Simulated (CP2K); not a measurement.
**r2SCAN/def2-TZVPP run of O3 (ozone)**

Aim: the vertical singlet–triplet gap of O3 (ozone) at r2SCAN/def2-TZVPP, from 2 runs. 

The calculation is run with CP2K 2026.2.

5 further runs of the same task are left out: 5 that didn't finish.

**The experiment to reproduce.**

From NIST CCCBDB, for the gas: dipole moment 0.53 D.

How close the calculation comes is told below.

### 1 Starting point

O3 has 3 atoms, charge 0, and is taken as a singlet. As SMILES, `O=[O+][O-]`. The shape is that of a PBE0-D4/def2-TZVP optimisation.

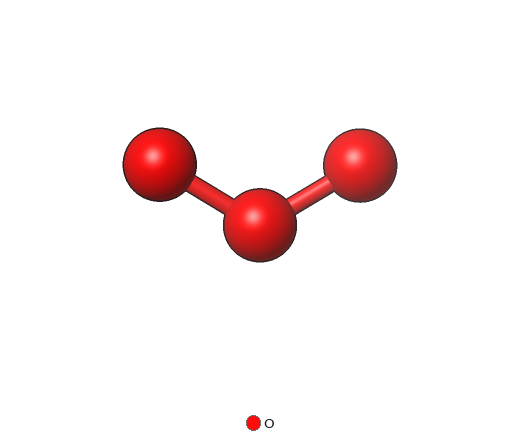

The structure, seen from a chosen angle (oxygen red).

### 2 A single-point energy at r2SCAN/def2-TZVPP

qs.inp

```
&FORCE_EVAL
   METHOD QUICKSTEP
   &DFT
      BASIS_SET_FILE_NAME ./def2_tzvpp.basis
      POTENTIAL_FILE_NAME POTENTIAL
      CHARGE 0
      MULTIPLICITY 1
      &QS
         METHOD GAPW
         EPS_DEFAULT 1.0E-10
      &END QS
      ! plane-wave cutoff in Ry
      &MGRID
         CUTOFF 280
         REL_CUTOFF 50
         NGRIDS 4
      &END MGRID
      &POISSON
         PERIODIC NONE
         POISSON_SOLVER MULTIPOLE
      &END POISSON
      &SCF
         SCF_GUESS ATOMIC
         EPS_SCF 1.0E-07
         MAX_SCF 40
         &OT ON
            MINIMIZER CG
            PRECONDITIONER FULL_SINGLE_INVERSE
         &END OT
         &OUTER_SCF
            EPS_SCF 1.0E-07
            MAX_SCF 10
         &END OUTER_SCF
      &END SCF
      &XC
         &XC_FUNCTIONAL
            &MGGA_X_R2SCAN
            &END MGGA_X_R2SCAN
            &MGGA_C_R2SCAN
            &END MGGA_C_R2SCAN
         &END XC_FUNCTIONAL
      &END XC
      &PRINT
         &MOMENTS
            PERIODIC F
            REFERENCE COM
            MAX_MOMENT 1
         &END MOMENTS
         &MO_CUBES
            NLUMO 3
            NHOMO -1
            WRITE_CUBE F
         &END MO_CUBES
         &LOWDIN ON
         &END LOWDIN
         &HIRSHFELD OFF
         &END HIRSHFELD
      &END PRINT
   &END DFT
   &SUBSYS
      &CELL
         ABC [angstrom] 8.5 8.4 7.7
         PERIODIC NONE
      &END CELL
      &COORD
         O      0.848700    -0.535900     0.409500
         O     -0.228900    -0.317600    -0.159400
         O     -0.619800     0.853500    -0.250100
      &END COORD
      &TOPOLOGY
         &CENTER_COORDINATES
         &END CENTER_COORDINATES
      &END TOPOLOGY
      &KIND O
         BASIS_SET def2-TZVPP
         POTENTIAL ALL
         LEBEDEV_GRID 194
         RADIAL_GRID 100
      &END KIND
   &END SUBSYS
&END FORCE_EVAL

&GLOBAL
   PROJECT qs
   RUN_TYPE ENERGY
   PRINT_LEVEL MEDIUM
&END GLOBAL
```

Command:

```bash
$ OMP_NUM_THREADS=1 cp2k.psmp -i qs.inp > qs.out 2>&1
```

Output:

```text
CP2K| version string:                                       CP2K version 2026.2
[...]
 GLOBAL| Method name                                                        CP2K
[...]
 GLOBAL| Run type                                                         ENERGY
[...]
 DFT| Spin restricted Kohn-Sham (RKS) calculation                            RKS
 DFT| Multiplicity                                                             1
[...]
 DFT| Charge                                                                   0
[...]
 FUNCTIONAL| MGGA_X_R2SCAN:
[...]
 FUNCTIONAL| MGGA_C_R2SCAN:
[...]
 QS| Method:                                                                GAPW
[...]
 QS| Density cutoff [a.u.]:                                                140.0
[...]
 QS| Relative density cutoff [a.u.]:                                        25.0
[...]
                             - Atoms:                                          3
[...]
                             - Spherical basis functions:                     93
[...]
 Number of electrons:                                                         24
[...]
     1 OT CG       0.80E-01    1.1     0.59311077      -212.4035571920 -2.12E+02
[...]
    40 OT CG       0.17E-02    1.1     0.00000010      -225.4162840636 -3.69E-13
  *** SCF run converged in    40 steps ***
[...]
  Overlap energy of the core charge distribution:               0.00000000130431
  Self energy of the core charge distribution:               -218.73036068360560
  Core Hamiltonian energy:                                    -19.63778607215998
  Hartree energy:                                              35.34362391629797
  Exchange-correlation energy:                                 -8.85379840604003
[...]
                     Mulliken Population Analysis
 #  Atom  Element  Kind  Atomic population                           Net charge
       1     O        1          8.163159                             -0.163159
       2     O        1          7.673919                              0.326081
       3     O        1          8.162922                             -0.162922
 # Total charge                             24.000000                 -0.000000
[...]
  Dipole moment [Debye]
    X= -0.3632752E+00 Y= -0.5033998E+00 Z= -0.2540163E+00  Total=      0.6707493
[...]
 HOMO - LUMO gap [eV] :    2.285630
 ENERGY| Total FORCE_EVAL ( QS ) energy [hartree]           -225.416284063576910
[...]
```

Wall time 3.4 min (1 thread of Arm Neoverse V1, shared host); peak memory 0.42 GiB.

### 3 The triplet, same level

mol.inp

```
&GLOBAL
    PROJECT_NAME mol
    RUN_TYPE ENERGY
    PRINT_LEVEL MEDIUM
&END GLOBAL
&FORCE_EVAL
    METHOD QS
    &DFT
        BASIS_SET_FILE_NAME ./def2_tzvpp.basis
        POTENTIAL_FILE_NAME POTENTIAL
        CHARGE 0
        MULTIPLICITY 3
        LSD T
        &QS
            METHOD GAPW
            EPS_DEFAULT 1.0E-10
        &END QS
        &MGRID
            CUTOFF 280
            REL_CUTOFF 50
            NGRIDS 4
        &END MGRID
        &POISSON
            PERIODIC NONE
            POISSON_SOLVER MULTIPOLE
        &END POISSON
        &SCF
            SCF_GUESS ATOMIC
            EPS_SCF 1.0E-06
            MAX_SCF 50
            &OT ON
                MINIMIZER CG
                PRECONDITIONER FULL_SINGLE_INVERSE
            &END OT
            &OUTER_SCF
                EPS_SCF 1.0E-06
                MAX_SCF 10
            &END OUTER_SCF
        &END SCF
        &XC
            &XC_FUNCTIONAL
                &MGGA_X_R2SCAN
                &END MGGA_X_R2SCAN
                &MGGA_C_R2SCAN
                &END MGGA_C_R2SCAN
            &END XC_FUNCTIONAL
        &END XC
        &PRINT
            &MOMENTS
                PERIODIC F
                REFERENCE COM
                MAX_MOMENT 1
            &END MOMENTS
            &MO_CUBES
                NLUMO 5
                NHOMO -1
                WRITE_CUBE F
            &END MO_CUBES
            &LOWDIN ON
            &END LOWDIN
            &HIRSHFELD OFF
            &END HIRSHFELD
            &MO_MOLDEN ON
                NDIGITS 8
                NLUMO 5
            &END MO_MOLDEN
        &END PRINT
    &END DFT
    &SUBSYS
        &CELL
            ABC [angstrom] 8.5 8.4 7.7
            PERIODIC NONE
        &END CELL
        &COORD
            UNIT bohr
            O      1.6038106    -1.0127042     0.7738428
            O     -0.4325583    -0.6001770    -0.3012223
            O     -1.1712523     1.6128812    -0.4726205
        &END COORD
        &TOPOLOGY
            &CENTER_COORDINATES
            &END CENTER_COORDINATES
        &END TOPOLOGY
        &KIND O
            BASIS_SET def2-TZVPP
            POTENTIAL ALL
            LEBEDEV_GRID 194
            RADIAL_GRID 100
        &END KIND
    &END SUBSYS
&END FORCE_EVAL
```

Command:

```bash
$ OMP_NUM_THREADS=1 cp2k.psmp -i mol.inp -o mol.out
```

Output:

```text
CP2K| version string:                                       CP2K version 2026.2
[...]
 GLOBAL| Method name                                                        CP2K
[...]
 GLOBAL| Run type                                                         ENERGY
[...]
 DFT| Spin unrestricted (spin-polarized) Kohn-Sham calculation               UKS
 DFT| Multiplicity                                                             3
[...]
 DFT| Charge                                                                   0
[...]
 FUNCTIONAL| MGGA_X_R2SCAN:
[...]
 FUNCTIONAL| MGGA_C_R2SCAN:
[...]
 QS| Method:                                                                GAPW
[...]
 QS| Density cutoff [a.u.]:                                                140.0
[...]
 QS| Relative density cutoff [a.u.]:                                        25.0
[...]
                             - Atoms:                                          3
[...]
                             - Spherical basis functions:                     93
[...]
 Number of electrons:                                                         13
[...]
     1 OT CG       0.80E-01    2.1     0.28087809      -217.5417052263 -2.18E+02
[...]
     4 OT CG       0.72E-02    2.2     0.00000072      -225.3679812709 -1.53E-11
  *** SCF run converged in     4 steps ***
[...]
  Overlap energy of the core charge distribution:               0.00000000130431
  Self energy of the core charge distribution:               -218.73036068360560
  Core Hamiltonian energy:                                    -19.36807126754048
  Hartree energy:                                              35.14166225173373
  Exchange-correlation energy:                                 -8.85100815438527
[...]
                     Mulliken Population Analysis
 #  Atom  Element  Kind  Atomic population (alpha,beta) Net charge  Spin moment
       1     O        1         4.447687     3.695081    -0.142768     0.752606
       2     O        1         4.104655     3.609850     0.285495     0.494805
       3     O        1         4.447658     3.695070    -0.142727     0.752588
 # Total charge and spin       13.000000    11.000000    -0.000000     2.000000
[...]
  Dipole moment [Debye]
    X= -0.2564595E+00 Y= -0.3562846E+00 Z= -0.1795037E+00  Total=      0.4742697
[...]
 HOMO - LUMO gap [eV] :    0.889748
 ENERGY| Total FORCE_EVAL ( QS ) energy [hartree]           -225.367981270887128
[...]
```

It took 19 min on 1 thread of Arm Neoverse V1, shared host; peak memory 0.52 GiB.

### 4 Results

At r2SCAN/def2-TZVPP:

```
                                        quantity          value
                           singlet: total energy  -225.41628 Eh
                          singlet: dipole moment         0.67 D
                            singlet: HOMO energy       -8.08 eV
                            singlet: LUMO energy       -5.79 eV
                          singlet: HOMO–LUMO gap        2.29 eV
                           triplet: total energy  -225.36798 Eh
                          triplet: dipole moment         0.47 D
     triplet: HOMO energy (highest over α and β)       -6.57 eV
                                   triplet: ⟨S²⟩          2.011
vertical energy of the triplet above the singlet       1.314 eV
```

At this shape the triplet lies 1.31 eV (30 kcal/mol) above the singlet. At r2SCAN/def2-TZVPP: The measured dipole moment is 0.53 D (NIST CCCBDB); the computed value is 0.14 D (27 %) too high.
